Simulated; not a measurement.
# Molecular dynamics, with input and output: C$_{4}$H$_{12}$AlN (part 1 of 2)

The run: molecular dynamics of C$_{4}$H$_{12}$AlN, SMILES CC[N]([AlH2])CC. Method and program: RKS BLYP/6-31G*.

The geometry comes from this level: PBE0-D4/def2-TZVP. Figures and captions count atoms from 1; the log counts them from 0 in places.

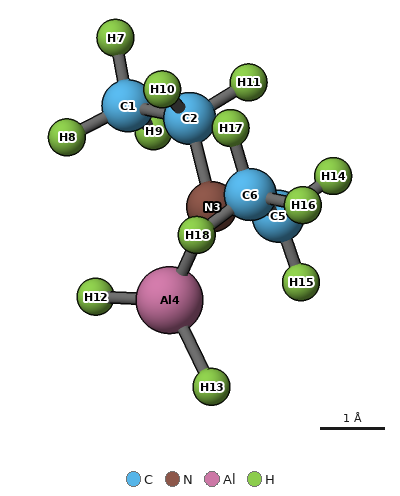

*The input geometry (ball-and-stick view, seen at a tilt; atoms are numbered from 1 in the order of the input). Sticks mark near contacts.*

**Input**
```yaml
crystal:
  periodic: [false, false, false]
  atoms:
    - {symbol: C, position_ang: [-1.883119, -1.411183, -0.037246]}
    - {symbol: C, position_ang: [-1.149379, -0.104079, 0.165878]}
    - {symbol: N, position_ang: [0.192888, -0.092054, -0.376212]}
    - {symbol: Al, position_ang: [1.107421, -1.433045, -1.105180]}
    - {symbol: C, position_ang: [0.817739, 1.218909, -0.297358]}
    - {symbol: C, position_ang: [1.180502, 1.664204, 1.111860]}
    - {symbol: H, position_ang: [-2.892973, -1.339583, 0.372112]}
    - {symbol: H, position_ang: [-1.376786, -2.240305, 0.462843]}
    - {symbol: H, position_ang: [-1.966017, -1.662964, -1.098052]}
    - {symbol: H, position_ang: [-1.132820, 0.123085, 1.240968]}
    - {symbol: H, position_ang: [-1.727439, 0.708873, -0.301547]}
    - {symbol: H, position_ang: [0.529143, -2.902258, -1.202876]}
    - {symbol: H, position_ang: [2.546289, -1.037717, -1.640514]}
    - {symbol: H, position_ang: [0.150694, 1.967029, -0.752301]}
    - {symbol: H, position_ang: [1.727697, 1.206950, -0.905701]}
    - {symbol: H, position_ang: [1.672534, 2.639882, 1.086596]}
    - {symbol: H, position_ang: [0.301245, 1.756432, 1.752477]}
    - {symbol: H, position_ang: [1.864683, 0.949126, 1.575953]}
basis:
  gaussian: {orbitals: "6-31G*"}
hamiltonian: {xc: {name: BLYP}}
md: {timestep: 1 fs, n_steps: 20, ensemble: nvt_langevin, temperature: 300, initial_velocities: maxwell_boltzmann, friction: 0.01, seed: 941}
```

Hardware: 4 threads of Arm Neoverse V2, 23 GiB of memory available, shared host.

Command:
```bash
dft run in.yaml --threads 4 --pin off --events-out ev --progress --plain --max-ram 11315MiB
```

**The program's output**
```
Functional definition: BLYP
  name "BLYP"
  cite "Becke, Phys. Rev. A 38, 3098 (1988) doi:10.1103/PhysRevA.38.3098"
  cite "Lee, Yang & Parr, Phys. Rev. B 37, 785 (1988) doi:10.1103/PhysRevB.37.785"
  parameter beta = 0.0042
  parameter a = 0.04918
  parameter b = 0.132
  parameter c = 0.2533
  parameter d = 0.349
  exchange = b88_x(beta = beta)
  correlation = lyp_c(a = a, b = b, c = c, d = d)
1588 factors; their error is unknown
mean field evaluation 1: about -12410.0579 eV, gradient 8.4e1 eV
mean field evaluation 2: about -12342.4216 eV, gradient 1.7e2 eV
mean field evaluation 4: about -12426.8003 eV, gradient 1.1e1 eV
mean field evaluation 8: about -12427.1048 eV, gradient 2.9e-1 eV
mean field evaluation 16: about -12427.0011 eV, gradient 4.5e-3 eV
mean field -12427.00114003 eV, -456.6838685724 hartree, gradient 5.0e-5 eV, S^2 0.000000; 0 other end points of the search recorded, 0 dependent functions left out
the calculation of the forces begins
reference -12427.00153063 eV, -456.6838829267 hartree; 28, 28 occupied and 90, 90 virtual orbitals, 1588 factors
md step     0: t =     0.00 fs  T =   283.3 K  F+E_penalty+E_count = -12427.00114003 eV  E_kin = 0.659226 eV  (29 SCF iters)
these checks for a lower state are left out or cut short: starts, cluster_reference, orbital_swaps, neighbouring_geometries, increment
1588 factors; their error is unknown
mean field -12426.94385021 eV, -456.6817632100 hartree, gradient 1.5e-5 eV, S^2 0.000000; 0 other end points of the search recorded, 0 dependent functions left out
[... from here on the field's lines of each further geometry are left out, up to the last ...]
md step     1: t =     1.00 fs  T =   272.6 K  F+E_penalty+E_count = -12426.94385021 eV  E_kin = 0.634245 eV  (31 SCF iters)
md step     2: t =     2.00 fs  T =   230.8 K  F+E_penalty+E_count = -12426.83795235 eV  E_kin = 0.536961 eV  (31 SCF iters)
md step     3: t =     3.00 fs  T =   195.8 K  F+E_penalty+E_count = -12426.76210856 eV  E_kin = 0.455482 eV  (31 SCF iters)
md step     4: t =     4.00 fs  T =   197.7 K  F+E_penalty+E_count = -12426.72125439 eV  E_kin = 0.460043 eV  (31 SCF iters)
md step     5: t =     5.00 fs  T =   170.1 K  F+E_penalty+E_count = -12426.67244275 eV  E_kin = 0.395791 eV  (32 SCF iters)
md step     6: t =     6.00 fs  T =   148.5 K  F+E_penalty+E_count = -12426.61793870 eV  E_kin = 0.345498 eV  (30 SCF iters)
md step     7: t =     7.00 fs  T =   152.8 K  F+E_penalty+E_count = -12426.58805937 eV  E_kin = 0.355488 eV  (31 SCF iters)
md step     8: t =     8.00 fs  T =   169.0 K  F+E_penalty+E_count = -12426.62152252 eV  E_kin = 0.393300 eV  (31 SCF iters)
md step     9: t =     9.00 fs  T =   219.9 K  F+E_penalty+E_count = -12426.72616075 eV  E_kin = 0.511602 eV  (30 SCF iters)
md step    10: t =    10.00 fs  T =   274.6 K  F+E_penalty+E_count = -12426.84010484 eV  E_kin = 0.638953 eV  (31 SCF iters)
md step    11: t =    11.00 fs  T =   286.6 K  F+E_penalty+E_count = -12426.88755616 eV  E_kin = 0.666864 eV  (31 SCF iters)
md step    12: t =    12.00 fs  T =   284.4 K  F+E_penalty+E_count = -12426.86218804 eV  E_kin = 0.661670 eV  (31 SCF iters)
md step    13: t =    13.00 fs  T =   257.4 K  F+E_penalty+E_count = -12426.81268172 eV  E_kin = 0.598909 eV  (31 SCF iters)
md step    14: t =    14.00 fs  T =   231.5 K  F+E_penalty+E_count = -12426.77799457 eV  E_kin = 0.538725 eV  (31 SCF iters)
md step    15: t =    15.00 fs  T =   202.2 K  F+E_penalty+E_count = -12426.74454076 eV  E_kin = 0.470542 eV  (31 SCF iters)
md step    16: t =    16.00 fs  T =   187.3 K  F+E_penalty+E_count = -12426.68820987 eV  E_kin = 0.435736 eV  (31 SCF iters)
md step    17: t =    17.00 fs  T =   164.7 K  F+E_penalty+E_count = -12426.61259656 eV  E_kin = 0.383219 eV  (31 SCF iters)
md step    18: t =    18.00 fs  T =   144.1 K  F+E_penalty+E_count = -12426.55984609 eV  E_kin = 0.335253 eV  (52 SCF iters)
md step    19: t =    19.00 fs  T =   152.3 K  F+E_penalty+E_count = -12426.56530125 eV  E_kin = 0.354338 eV  (31 SCF iters)
the calculation of the forces begins
reference -12426.63442443 eV, -456.6703920225 hartree; 28, 28 occupied and 90, 90 virtual orbitals, 1588 factors
1588 factors; their error is unknown
mean field evaluation 192: about -12426.6335 eV, gradient 4.9e-1 eV
mean field -12426.63402575 eV, -456.6703773712 hartree, gradient 1.9e-5 eV, S^2 0.000000; 1 other end points of the search recorded, 0 dependent functions left out
the calculation of the forces begins
reference -12426.63442443 eV, -456.6703920225 hartree; 28, 28 occupied and 90, 90 virtual orbitals, 1588 factors
md step    20: t =    20.00 fs  T =   197.7 K  F+E_penalty+E_count = -12426.63402575 eV  E_kin = 0.459910 eV  (52 SCF iters)
```

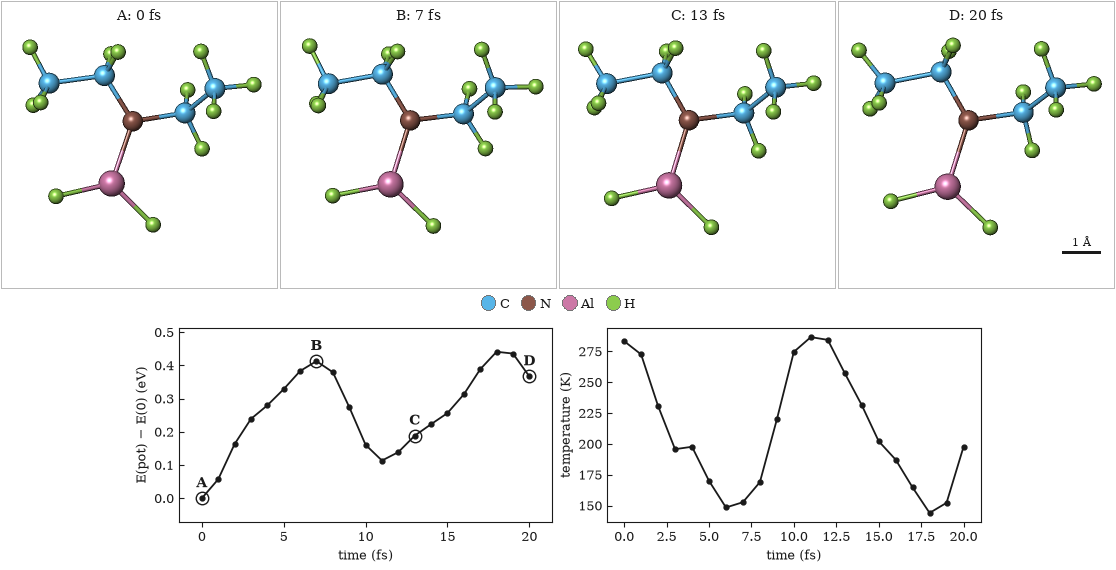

*Frames of the molecular dynamics (ball-and-stick, seen on its broad side) above the curves, on which the letters mark them.*

The trajectory kept here has 21 frames over 20 fs. The temperature starts at 283 K, ranges from 144 to 287 K and averages 217 K over the second half. The potential energy ends 0.367 eV above its first value. After an unweighted best fit of the last frame on the first, the root-mean-square displacement is 0.14 Å, and H12 has moved furthest (0.33 Å).

```
Total energy: -12426.63442443 eV, -456.6703920225 hartree
Atom 0 at    -1.897654    -1.472764    -0.097509 Å, force     0.146550    -1.513356     1.926313 eV/Å
Atom 1 at    -1.237024    -0.123322     0.239460 Å, force    -0.077731    -0.687099    -0.586459 eV/Å
Atom 2 at     0.146998    -0.118653    -0.321974 Å, force     0.067739     0.246563     0.724345 eV/Å
Atom 3 at     1.160656    -1.425385    -1.208021 Å, force    -0.806153     0.714356     0.570652 eV/Å
Atom 4 at     0.789271     1.253105    -0.185932 Å, force    -1.157204    -1.174734    -1.093003 eV/Å
Atom 5 at     1.170535     1.721501     1.225409 Å, force    -0.876728     0.760975    -0.259885 eV/Å
Atom 6 at    -2.947025    -1.643657     0.262796 Å, force     0.473383     0.569029    -0.134581 eV/Å
Atom 7 at    -1.295062    -2.296687     0.436622 Å, force    -0.610559     0.821254    -0.511387 eV/Å
Atom 8 at    -1.860536    -1.757622    -1.137954 Å, force    -0.006793     0.218552    -0.832366 eV/Å
Atom 9 at    -1.318331     0.077844     1.335557 Å, force     0.492458    -0.298382    -0.169998 eV/Å
Atom 10 at    -1.802730     0.715843    -0.196965 Å, force    -0.109449     0.150714    -0.364361 eV/Å
Atom 11 at     0.550585    -2.823901    -1.616652 Å, force    -0.050930    -0.160348     0.019033 eV/Å
Atom 12 at     2.635628    -1.001888    -1.612973 Å, force     0.059777     0.116261     0.015267 eV/Å
Atom 13 at     0.088412     1.949639    -0.726708 Å, force     0.382568     0.059561     0.607740 eV/Å
Atom 14 at     1.605859     1.095479    -0.874223 Å, force     1.214621     0.798735    -0.027871 eV/Å
Atom 15 at     1.592144     2.754023     1.128957 Å, force    -0.016086    -0.468720     0.266742 eV/Å
Atom 16 at     0.241476     1.803563     1.863217 Å, force     0.771458    -0.116289    -0.292722 eV/Å
Atom 17 at     1.895528     1.044900     1.690585 Å, force     0.103076    -0.037071     0.142541 eV/Å
Dipole moment:    -0.159478     0.218359     0.159503 e Å
```

**Trajectory as extended XYZ (Å, eV, eV/Å), 21 frames, from step=0 to step=20**
```
18
Properties=species:S:1:pos:R:3:forces:R:3 step=0 time_fs=0.0 energy=-12427.00114 temperature=283.3
C    -1.8831   -1.4112   -0.0372   -0.2049  -0.2407  -0.0067
C    -1.1494   -0.1041    0.1659   -0.3204   0.0825   0.1646
N     0.1929   -0.0921   -0.3762    0.0555  -0.1283  -0.0889
Al    1.1074   -1.4330   -1.1052    0.3695  -0.5314  -0.2909
C     0.8177    1.2189   -0.2974    0.2365   0.3741  -0.2309
C     1.1805    1.6642    1.1119    0.0747   0.1232   0.2476
H    -2.8930   -1.3396    0.3721   -0.3480   0.0045   0.1344
H    -1.3768   -2.2403    0.4628    0.1252  -0.2703   0.1586
H    -1.9660   -1.6630   -1.0981   -0.0518  -0.0925  -0.3249
H    -1.1328    0.1231    1.2410   -0.0176   0.0855   0.3321
H    -1.7274    0.7089   -0.3015   -0.1941   0.2672  -0.1232
H     0.5291   -2.9023   -1.2029   -0.0397  -0.1322  -0.0095
H     2.5463   -1.0377   -1.6405    0.1273   0.0351  -0.0503
H     0.1507    1.9670   -0.7523   -0.2027   0.2477  -0.1552
H     1.7277    1.2069   -0.9057    0.2576   0.0197  -0.1790
H     1.6725    2.6399    1.0866    0.1654   0.3269   0.0117
H     0.3012    1.7564    1.7525   -0.2594   0.0467   0.2395
H     1.8647    0.9491    1.5760    0.2270  -0.2178   0.1711
18
Properties=species:S:1:pos:R:3:forces:R:3 step=1 time_fs=1.0 energy=-12426.94385 temperature=272.6
C    -1.8774   -1.4161   -0.0339   -0.4510   0.4759  -1.4153
C    -1.1554   -0.1090    0.1674   -0.2609   0.5952   0.1039
N     0.1871   -0.0963   -0.3716    0.3027   0.0030  -0.2561
Al    1.1100   -1.4314   -1.1102    0.1137  -0.5140  -0.2064
C     0.8164    1.2154   -0.2987    0.2491   0.5398   0.3024
C     1.1774    1.6724    1.1149    0.4344  -0.3809   0.1943
H    -2.8791   -1.3247    0.3540   -0.7952  -0.0829   0.3579
H    -1.3817   -2.2316    0.4403    0.5269  -0.9865   0.5672
H    -1.9638   -1.6338   -1.1242    0.0097  -0.0964   0.3312
H    -1.1294    0.1162    1.2443   -0.0705   0.1194   0.2901
H    -1.7310    0.7241   -0.3085   -0.0117  -0.1607   0.1304
H     0.5199   -2.8938   -1.2301   -0.0307  -0.1478  -0.0002
H     2.5366   -1.0368   -1.6315    0.3241   0.0873  -0.1163
H     0.1603    1.9833   -0.7289   -0.3098   0.1792  -0.3572
H     1.7436    1.2250   -0.8750    0.2201  -0.1255  -0.3785
H     1.6941    2.6291    1.0909    0.0947   0.5624  -0.0287
H     0.3153    1.7479    1.7668   -0.4943   0.1738   0.3554
H     1.8725    0.9608    1.5763    0.1485  -0.2415   0.1259
18
Properties=species:S:1:pos:R:3:forces:R:3 step=2 time_fs=2.0 energy=-12426.83795 temperature=230.8
C    -1.8718   -1.4207   -0.0317   -0.7259   1.0124  -2.3812
C    -1.1624   -0.1124    0.1697   -0.1071   0.9408   0.1390
N     0.1812   -0.1004   -0.3670    0.5343   0.1354  -0.4205
Al    1.1125   -1.4300   -1.1152   -0.0529  -0.4882  -0.1605
C     0.8149    1.2119   -0.3011    0.3187   0.7636   0.7350
C     1.1739    1.6790    1.1180    0.8407  -0.7395   0.2325
H    -2.8713   -1.3107    0.3364   -1.0530  -0.1743   0.5023
H    -1.3851   -2.2327    0.4246    0.7668  -1.4276   0.7956
H    -1.9623   -1.6048   -1.1466    0.0761  -0.1647   0.8225
H    -1.1259    0.1098    1.2508   -0.1340   0.1450   0.1740
H    -1.7357    0.7342   -0.3158    0.1043  -0.4601   0.3325
H     0.5067   -2.8863   -1.2555    0.0022  -0.1327   0.0068
H     2.5347   -1.0304   -1.6262    0.4006   0.0995  -0.1380
H     0.1672    2.0007   -0.7068   -0.3429   0.0516  -0.5179
H     1.7633    1.2430   -0.8455    0.0541  -0.2644  -0.5061
H     1.7161    2.6223    1.0948   -0.0522   0.6239  -0.0599
H     0.3252    1.7416    1.7823   -0.5999   0.2621   0.4017
H     1.8846    0.9692    1.5768   -0.0300  -0.1828   0.0422
18
Properties=species:S:1:pos:R:3:forces:R:3 step=3 time_fs=3.0 energy=-12426.76211 temperature=195.8
C    -1.8668   -1.4253   -0.0307   -0.9536   1.0285  -2.6398
C    -1.1695   -0.1147    0.1718    0.1269   1.0648   0.3309
N     0.1755   -0.1043   -0.3627    0.7491   0.2491  -0.5668
Al    1.1145   -1.4291   -1.1205   -0.0905  -0.4014  -0.1499
C     0.8137    1.2086   -0.3028    0.3751   1.0498   1.0076
C     1.1710    1.6843    1.1210    1.1732  -0.8566   0.4206
H    -2.8734   -1.2995    0.3223   -0.9374  -0.3005   0.5220
H    -1.3786   -2.2476    0.4168    0.6280  -1.2507   0.6863
H    -1.9614   -1.5789   -1.1610    0.1333  -0.2746   1.0842
H    -1.1228    0.1039    1.2593   -0.1985   0.1549  -0.0038
H    -1.7395    0.7358   -0.3195    0.1165  -0.5606   0.4242
H     0.4935   -2.8772   -1.2799    0.0299  -0.1389   0.0074
H     2.5409   -1.0208   -1.6246    0.3479   0.0739  -0.1143
H     0.1693    2.0171   -0.6879   -0.2820  -0.1427  -0.6116
H     1.7826    1.2583   -0.8207   -0.1888  -0.3808  -0.5655
H     1.7378    2.6226    1.0994   -0.2951   0.4634  -0.0837
H     0.3294    1.7385    1.8008   -0.4962   0.3076   0.2951
H     1.8978    0.9747    1.5772   -0.2378  -0.0852  -0.0428
18
Properties=species:S:1:pos:R:3:forces:R:3 step=4 time_fs=4.0 energy=-12426.72125 temperature=197.7
C    -1.8625   -1.4287   -0.0312   -1.0836   0.4978  -2.2359
C    -1.1765   -0.1172    0.1745    0.4127   1.0613   0.6585
N     0.1697   -0.1079   -0.3586    0.9702   0.3493  -0.6926
Al    1.1167   -1.4280   -1.1259   -0.0457  -0.2968  -0.1661
C     0.8131    1.2060   -0.3035    0.3091   1.3403   1.2041
C     1.1694    1.6889    1.1245    1.2504  -0.8201   0.7360
H    -2.8845   -1.2932    0.3126   -0.5154  -0.4497   0.4447
H    -1.3609   -2.2743    0.4148    0.1525  -0.5156   0.3026
H    -1.9582   -1.5567   -1.1644    0.1589  -0.3991   1.0724
H    -1.1198    0.0994    1.2703   -0.2644   0.1391  -0.2328
H    -1.7421    0.7291   -0.3186    0.0427  -0.4849   0.4164
H     0.4809   -2.8682   -1.3048    0.0611  -0.1369   0.0057
H     2.5541   -1.0111   -1.6272    0.2009   0.0248  -0.0572
H     0.1669    2.0315   -0.6721   -0.1558  -0.3680  -0.6535
H     1.7974    1.2700   -0.8009   -0.3841  -0.4670  -0.6141
H     1.7552    2.6283    1.1060   -0.5373   0.2224  -0.1082
H     0.3274    1.7397    1.8233   -0.1831   0.3097   0.0099
H     1.9076    0.9783    1.5776   -0.3892  -0.0065  -0.0899
18
Properties=species:S:1:pos:R:3:forces:R:3 step=5 time_fs=5.0 energy=-12426.67244 temperature=170.1
C    -1.8594   -1.4307   -0.0341   -1.1814  -0.1685  -1.4748
C    -1.1830   -0.1199    0.1783    0.6875   0.9762   0.9405
N     0.1639   -0.1115   -0.3549    1.1867   0.4558  -0.7768
Al    1.1193   -1.4266   -1.1314    0.0210  -0.2189  -0.1959
C     0.8127    1.2049   -0.3025    0.2377   1.5076   1.3337
C     1.1690    1.6926    1.1295    1.0542  -0.6924   1.0536
H    -2.8994   -1.2908    0.3068   -0.0087  -0.5828   0.3256
H    -1.3406   -2.3043    0.4158   -0.3696   0.3102  -0.1083
H    -1.9527   -1.5384   -1.1583    0.1477  -0.5218   0.7960
H    -1.1186    0.0958    1.2798   -0.3166   0.1222  -0.3961
H    -1.7454    0.7166   -0.3155   -0.0665  -0.3059   0.3547
H     0.4685   -2.8616   -1.3297    0.1057  -0.1009   0.0062
H     2.5708   -1.0019   -1.6331    0.0147  -0.0327   0.0132
H     0.1651    2.0404   -0.6625   -0.0666  -0.5149  -0.6682
H     1.8073    1.2776   -0.7868   -0.5222  -0.5271  -0.6344
H     1.7651    2.6365    1.1161   -0.7152   0.0093  -0.1366
H     0.3201    1.7419    1.8473    0.2223   0.2847  -0.3560
H     1.9121    0.9820    1.5778   -0.4307  -0.0001  -0.0764
18
Properties=species:S:1:pos:R:3:forces:R:3 step=6 time_fs=6.0 energy=-12426.61794 temperature=148.5
C    -1.8572   -1.4324   -0.0382   -1.3381  -0.6186  -0.5864
C    -1.1888   -0.1218    0.1825    0.9139   0.7749   1.1162
N     0.1585   -0.1151   -0.3520    1.3805   0.5880  -0.8160
Al    1.1218   -1.4252   -1.1368    0.0620  -0.1679  -0.2209
C     0.8130    1.2055   -0.2995    0.1337   1.5526   1.3549
C     1.1692    1.6953    1.1356    0.7269  -0.5929   1.2778
H    -2.9154   -1.2912    0.3029    0.4688  -0.6820   0.1966
H    -1.3253   -2.3287    0.4167   -0.7276   0.8852  -0.3783
H    -1.9445   -1.5258   -1.1448    0.1042  -0.6304   0.2811
H    -1.1207    0.0927    1.2853   -0.3389   0.1231  -0.4396
H    -1.7510    0.7009   -0.3108   -0.1884  -0.0583   0.2459
H     0.4571   -2.8561   -1.3550    0.1499  -0.0530   0.0101
H     2.5866   -0.9965   -1.6402   -0.1447  -0.0771   0.0750
H     0.1643    2.0443   -0.6623    0.0035  -0.6051  -0.6271
H     1.8125    1.2821   -0.7794   -0.6018  -0.5648  -0.6145
H     1.7642    2.6450    1.1266   -0.7651  -0.1064  -0.1571
H     0.3119    1.7455    1.8698    0.5671   0.2376  -0.6822
H     1.9122    0.9834    1.5778   -0.4060  -0.0047  -0.0355
18
Properties=species:S:1:pos:R:3:forces:R:3 step=7 time_fs=7.0 energy=-12426.58806 temperature=152.8
C    -1.8560   -1.4345   -0.0433   -1.4463  -0.8165   0.3146
C    -1.1937   -0.1228    0.1871    1.0461   0.5040   1.1368
N     0.1536   -0.1184   -0.3490    1.5511   0.7216  -0.8368
Al    1.1241   -1.4242   -1.1421    0.0689  -0.1280  -0.2341
C     0.8141    1.2075   -0.2956   -0.0849   1.5248   1.3201
C     1.1696    1.6977    1.1431    0.3790  -0.5151   1.2852
H    -2.9283   -1.2966    0.2988    0.8047  -0.7335   0.0969
H    -1.3147   -2.3426    0.4143   -0.9149   1.1678  -0.5034
H    -1.9345   -1.5185   -1.1291    0.0431  -0.7123  -0.3872
H    -1.1250    0.0908    1.2857   -0.3369   0.1356  -0.3392
H    -1.7599    0.6848   -0.3037   -0.2885   0.1996   0.1126
H     0.4477   -2.8516   -1.3809    0.1876  -0.0045   0.0182
H     2.6002   -0.9950   -1.6470   -0.2674  -0.1051   0.1251
H     0.1624    2.0442   -0.6714    0.0906  -0.6779  -0.5204
H     1.8116    1.2822   -0.7787   -0.5750  -0.5702  -0.5810
H     1.7512    2.6548    1.1369   -0.6865  -0.1464  -0.1663
H     0.3074    1.7513    1.8874    0.7399   0.1691  -0.8762
H     1.9075    0.9819    1.5768   -0.3106  -0.0128   0.0349
```

The run behind this (18 atoms in its input) took 42 s on 4 threads of Arm Neoverse V2. The machine was shared, and the program was a development build.
